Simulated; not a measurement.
# AlBClH2N: a spread of methods and bases, part 2 of 2

Gaussian basis; the settings change from run to run. The steps go on from the part before.

## Step 6: PBE0/def2-TZVP

Options: a point charge of 0.50 e beside it.

Input file in.yaml:

```yaml
crystal:
  periodic: [false, false, false]
  atoms:
    - {symbol: Cl, position_ang: [-1.337621, -2.747468, 0.602828]}
    - {symbol: Al, position_ang: [-0.300933, -1.114918, -0.183949]}
    - {symbol: B, position_ang: [0.623215, 0.553831, -0.744095]}
    - {symbol: N, position_ang: [-0.060367, 0.545293, 0.481747]}
    - {symbol: H, position_ang: [1.252231, 1.377171, -1.332179]}
    - {symbol: H, position_ang: [-0.134426, 1.322190, 1.129447]}
basis:
  gaussian: {orbitals: def2-TZVP, point_charges: [{charge: 0.50, position_ang: [4.402, -0.813, -0.996]}]}
hamiltonian: {xc: {name: PBE0}}
```

On the command line:

```
$ dft run in.yaml --threads 2 --pin off --events-out ev --progress --plain --max-ram 4352MiB
```

Output:

```text
Functional definition: PBE0
  name "PBE0"
  cite "Adamo & Barone, J. Chem. Phys. 110, 6158 (1999) doi:10.1063/1.478522"
  cite "Perdew, Burke & Ernzerhof, Phys. Rev. Lett. 77, 3865 (1996) doi:10.1103/PhysRevLett.77.3865"
  parent pbe
  parameter a = 0.25
  parameter kappa = 0.804
  parameter beta = 0.06672455060314922
  exchange = (1 - a)*pbe_x(kappa = kappa, mu = beta*pi^2/3) + a*exact_x
  correlation = pbe_c(beta = beta)
959 factors; their error is unknown
mean field evaluation 1: about -21302.9344 eV, gradient 6.4e1 eV
mean field evaluation 2: about -21276.4752 eV, gradient 1.1e2 eV
mean field evaluation 4: about -21311.6784 eV, gradient 6.4e0 eV
mean field evaluation 8: about -21311.8150 eV, gradient 2.0e-1 eV
mean field evaluation 16: about -21311.8151 eV, gradient 2.2e-5 eV
mean field -21311.81508025 eV, -783.1947585320 hartree, gradient 2.2e-5 eV, S^2 0.000000; 0 other end points of the search recorded, 0 dependent functions left out
reference -21311.81511023 eV, -783.1947596339 hartree; 22, 22 occupied and 126, 126 virtual orbitals, 959 factors
Total energy: -21311.81511023 eV, -783.1947596339 hartree
```

Run time: 2 s. Hardware: 2 threads of Arm Neoverse V1, shared host; peak memory 0.28 GiB.

## Step 7: BLYP/def2-SVP

Options: D3(BJ) with three-body dispersion.

Changes to in.yaml since step 6:

```diff
@@ -10,3 +10,3 @@
 basis:
-  gaussian: {orbitals: def2-TZVP, point_charges: [{charge: 0.50, position_ang: [4.402, -0.813, -0.996]}]}
-hamiltonian: {xc: {name: PBE0}}
+  gaussian: {orbitals: def2-SVP}
+hamiltonian: {xc: {name: BLYP}, dispersion: d3bjatm}
```

Launched as before.

Output:

```text
Functional definition: BLYP
  name "BLYP"
  cite "Becke, Phys. Rev. A 38, 3098 (1988) doi:10.1103/PhysRevA.38.3098"
  cite "Lee, Yang & Parr, Phys. Rev. B 37, 785 (1988) doi:10.1103/PhysRevB.37.785"
  parameter beta = 0.0042
  parameter a = 0.04918
  parameter b = 0.132
  parameter c = 0.2533
  parameter d = 0.349
  exchange = b88_x(beta = beta)
  correlation = lyp_c(a = a, b = b, c = c, d = d)
830 factors; their error is unknown
mean field evaluation 1: about -21299.8997 eV, gradient 6.9e1 eV
mean field evaluation 2: about -21209.1504 eV, gradient 1.6e2 eV
mean field evaluation 4: about -21310.8264 eV, gradient 1.6e1 eV
mean field evaluation 8: about -21311.6892 eV, gradient 1.3e-1 eV
mean field evaluation 16: about -21311.6444 eV, gradient 1.2e-4 eV
mean field -21311.64440671 eV, -783.1884863953 hartree, gradient 2.8e-5 eV, S^2 0.000000; 0 other end points of the search recorded, 0 dependent functions left out
reference -21311.64471143 eV, -783.1884975935 hartree; 22, 22 occupied and 52, 52 virtual orbitals, 830 factors
Total energy: -21311.90062703 eV, -783.1979023184 hartree
```

Run time: 0.9 s. Hardware: 2 threads of Arm Neoverse V1, shared host.

## Step 8: PBE/cc-pVTZ-DK

Options: a point charge of -1.00 e beside it, D3(BJ) dispersion.

Changes to in.yaml since step 7:

```diff
@@ -10,3 +10,4 @@
 basis:
-  gaussian: {orbitals: def2-SVP}
-hamiltonian: {xc: {name: BLYP}, dispersion: d3bjatm}
+  gaussian: {orbitals: cc-pVTZ-DK, point_charges: [{charge: -1.00, position_ang: [5.670, 0.474, -0.303]}]}
+hamiltonian: {xc: {name: PBE}, dispersion: d3bj}
+output: {forces: true}
```

Same command.

Output:

```text
Functional definition: PBE
  name "PBE"
  cite "Perdew, Burke & Ernzerhof, Phys. Rev. Lett. 77, 3865 (1996) doi:10.1103/PhysRevLett.77.3865"
  parent pbe
  parameter kappa = 0.804
  parameter beta = 0.06672455060314922
  exchange = pbe_x(kappa = kappa, mu = beta*pi^2/3)
  correlation = pbe_c(beta = beta)
1059 factors; their error is unknown
mean field evaluation 1: about -21348.9816 eV, gradient 7.6e1 eV
mean field evaluation 2: about -21247.8806 eV, gradient 1.7e2 eV
mean field evaluation 4: about -21360.4919 eV, gradient 2.1e1 eV
mean field evaluation 8: about -21361.8457 eV, gradient 2.9e-1 eV
mean field evaluation 16: about -21361.8210 eV, gradient 4.0e-4 eV
mean field -21361.82098853 eV, -785.0324417662 hartree, gradient 3.3e-5 eV, S^2 0.000000; 0 other end points of the search recorded, 0 dependent functions left out
the calculation of the forces begins
reference -21361.82102850 eV, -785.0324432350 hartree; 22, 22 occupied and 134, 134 virtual orbitals, 1059 factors
Total energy: -21361.93251126 eV, -785.0365401509 hartree
Relativity: scalar
Atom 0 at    -1.337621    -2.747468     0.602828 Å, force    -0.349526    -0.448288     0.272353 eV/Å
Atom 1 at    -0.300933    -1.114918    -0.183949 Å, force     0.280469    -0.150779    -0.402139 eV/Å
Atom 2 at     0.623215     0.553831    -0.744095 Å, force     0.303236     0.308757    -0.337655 eV/Å
Atom 3 at    -0.060367     0.545293     0.481747 Å, force    -0.322776    -0.020013     0.275805 eV/Å
Atom 4 at     1.252231     1.377171    -1.332179 Å, force     0.012692    -0.012111    -0.094251 eV/Å
Atom 5 at    -0.134426     1.322190     1.129447 Å, force     0.109195     0.321488     0.268676 eV/Å
Dipole moment:     0.224854     0.313915     0.117012 e Å
```

Run time: 2.2 s. Hardware: 2 threads of Arm Neoverse V1, shared host.

Largest force 0.630 eV/Å, dipole 1.94 D.

## Step 9: PBEsol/6-31G*

This run has finite nuclei, a point charge of 0.50 e beside it, D3(BJ) dispersion, the search for lower states set to full.

Changes to in.yaml since step 8:

```diff
@@ -10,4 +10,5 @@
 basis:
-  gaussian: {orbitals: cc-pVTZ-DK, point_charges: [{charge: -1.00, position_ang: [5.670, 0.474, -0.303]}]}
-hamiltonian: {xc: {name: PBE}, dispersion: d3bj}
+  gaussian: {orbitals: "6-31G*", nuclear_model: gaussian, point_charges: [{charge: 0.50, position_ang: [6.064, 0.904, 0.591]}]}
+hamiltonian: {xc: {name: PBEsol}, dispersion: d3bj}
+scf: {lower_state_search: full}
 output: {forces: true}
```

Launched as before.

Output:

```text
Functional definition: PBEsol
  name "PBEsol"
  cite "Perdew et al., Phys. Rev. Lett. 100, 136406 (2008) doi:10.1103/PhysRevLett.100.136406"
  cite "Perdew, Burke & Ernzerhof, Phys. Rev. Lett. 77, 3865 (1996) doi:10.1103/PhysRevLett.77.3865"
  parent pbesol
  exchange = pbesol_x
  correlation = pbesol_c
836 factors; their error is unknown
mean field evaluation 1: about -21256.8353 eV, gradient 6.4e1 eV
mean field evaluation 2: about -21189.7253 eV, gradient 1.5e2 eV
mean field evaluation 4: about -21265.7726 eV, gradient 1.4e1 eV
mean field evaluation 8: about -21266.4794 eV, gradient 1.0e-1 eV
mean field evaluation 16: about -21266.4438 eV, gradient 1.5e-4 eV
mean field evaluation 32: about -21211.0767 eV, gradient 4.7e1 eV
mean field -21266.44378164 eV, -781.5273940620 hartree, gradient 4.8e-5 eV, S^2 0.000000; 1 other end points of the search recorded, 0 dependent functions left out
the calculation of the forces begins
reference -21266.44381695 eV, -781.5273953594 hartree; 22, 22 occupied and 50, 50 virtual orbitals, 836 factors
Total energy: -21266.49374420 eV, -781.5292301520 hartree
Atom 0 at    -1.337621    -2.747468     0.602828 Å, force    -0.110993    -0.168745     0.120188 eV/Å
Atom 1 at    -0.300933    -1.114918    -0.183949 Å, force    -0.060510    -0.526621    -0.332679 eV/Å
Atom 2 at     0.623215     0.553831    -0.744095 Å, force     0.073695    -0.137508    -0.213806 eV/Å
Atom 3 at    -0.060367     0.545293     0.481747 Å, force    -0.002237    -0.008110     0.162191 eV/Å
Atom 4 at     1.252231     1.377171    -1.332179 Å, force     0.215503     0.280456    -0.167214 eV/Å
Atom 5 at    -0.134426     1.322190     1.129447 Å, force    -0.114247     0.563463     0.440592 eV/Å
Dipole moment:    -0.053667     0.267261     0.162377 e Å
```

Run time: 1.3 s. Hardware: 2 threads of Arm Neoverse V1, shared host.

Largest force 0.724 eV/Å, dipole 1.52 D.

## Step 10: PBEsol/def2-TZVP

Options: charge -1, multiplicity 2, a grid of angular degree 47, D3(BJ) with three-body dispersion.

Changes to in.yaml since step 9:

```diff
@@ -10,5 +10,6 @@
 basis:
-  gaussian: {orbitals: "6-31G*", nuclear_model: gaussian, point_charges: [{charge: 0.50, position_ang: [6.064, 0.904, 0.591]}]}
-hamiltonian: {xc: {name: PBEsol}, dispersion: d3bj}
-scf: {lower_state_search: full}
+  gaussian: {orbitals: def2-TZVP, final_grid: {core_spheres: 20, valence_spheres: 16, degree: 47}}
+total_charge: -1
+magnetization: {spin_polarized: true, initial_magnetization: 1}
+hamiltonian: {xc: {name: PBEsol}, dispersion: d3bjatm}
 output: {forces: true}
```

The command is unchanged.

Output:

```text
Functional definition: PBEsol
  name "PBEsol"
  cite "Perdew et al., Phys. Rev. Lett. 100, 136406 (2008) doi:10.1103/PhysRevLett.100.136406"
  cite "Perdew, Burke & Ernzerhof, Phys. Rev. Lett. 77, 3865 (1996) doi:10.1103/PhysRevLett.77.3865"
  parent pbesol
  exchange = pbesol_x
  correlation = pbesol_c
927 factors; their error is unknown
mean field evaluation 1: about -21256.2161 eV, gradient 4.5e1 eV
mean field evaluation 2: about -21100.5142 eV, gradient 1.4e2 eV
mean field evaluation 4: about -21264.0869 eV, gradient 3.0e1 eV
mean field evaluation 8: about -21268.4837 eV, gradient 2.7e-1 eV
mean field evaluation 16: about -21268.4756 eV, gradient 8.3e-4 eV
mean field evaluation 32: about -21266.5970 eV, gradient 8.4e0 eV
mean field -21268.47560301 eV, -781.6020621202 hartree, gradient 9.5e-6 eV, S^2 0.753455; 7 other end points of the search recorded, 0 dependent functions left out
the calculation of the forces begins
reference -21268.47564298 eV, -781.6020635891 hartree; 23, 22 occupied and 125, 126 virtual orbitals, 927 factors
Total energy: -21268.52557097 eV, -781.6038984088 hartree
Atom 0 at    -1.337621    -2.747468     0.602828 Å, force    -1.274271    -1.639196     1.209747 eV/Å
Atom 1 at    -0.300933    -1.114918    -0.183949 Å, force     0.526734    -0.568312    -1.323628 eV/Å
Atom 2 at     0.623215     0.553831    -0.744095 Å, force     0.390710     0.487584    -0.381752 eV/Å
Atom 3 at    -0.060367     0.545293     0.481747 Å, force     0.188168     0.625069     0.074265 eV/Å
Atom 4 at     1.252231     1.377171    -1.332179 Å, force     0.273727     0.712644    -0.021314 eV/Å
Atom 5 at    -0.134426     1.322190     1.129447 Å, force    -0.105067     0.382211     0.442681 eV/Å
Dipole moment:    -0.295985     0.035445     0.556355 e Å
```

Run time: 28 s. Hardware: 2 threads of Arm Neoverse V1, shared host; peak memory 0.37 GiB.

Largest force 2.403 eV/Å, ⟨S²⟩ 0.753.

## Step 11: The runs in one table

| level | charge | multiplicity | geometry | functions | energy (eV) | time |
| --- | --- | --- | --- | --- | --- | --- |
| PBE-QIDH/def2-TZVP | 0 | 1 | shaken | 148 | -21306.571 | 8.5 s |
| B97M-V/def2-SVPD | 0 | 3 | relaxed | 107 | -21304.887 | 25 s |
| PBE0-DH/aug-cc-pVTZ | -1 | 2 | relaxed | 238 | -21310.809 | 7.1 min |
| B2GP-PLYP/cc-pVDZ | 0 | 1 | shaken, point charge | 74 | -21306.771 | 3.5 s |
| PBE0/def2-TZVP | 0 | 1 | relaxed, point charge | 148 | -21311.815 | 2 s |
| BLYP/def2-SVP | 0 | 1 | relaxed | 74 | -21311.901 | 0.9 s |
| PBE/cc-pVTZ-DK | 0 | 1 | relaxed, point charge | 156 | -21361.933 | 2.2 s |
| PBEsol/6-31G* | 0 | 1 | relaxed, point charge | 72 | -21266.494 | 1.3 s |
| PBEsol/def2-TZVP | -1 | 2 | relaxed | 148 | -21268.526 | 28 s |

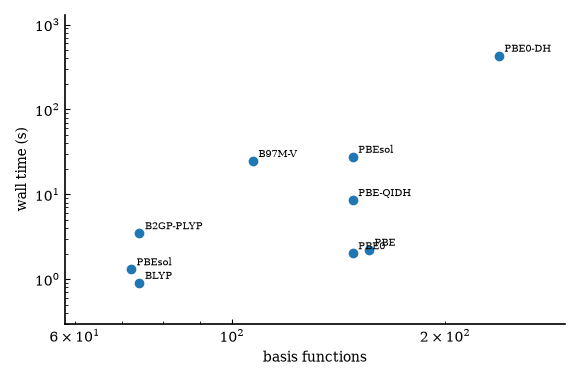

Wall time against the number of basis functions (shared host).

## Step 12: Summary of results

The summary covers parts 1 to 2.

```
quantity                         value
    runs                             9
quickest          BLYP/def2-SVP, 0.9 s
 slowest  PBE0-DH/aug-cc-pVTZ, 7.1 min
```

The runs differ in state or geometry as well as level, so their energies can't be set against each other. PBE0-DH/aug-cc-pVTZ took 475 times as long as BLYP/def2-SVP. The jobs differ in tasks and options as well as level.
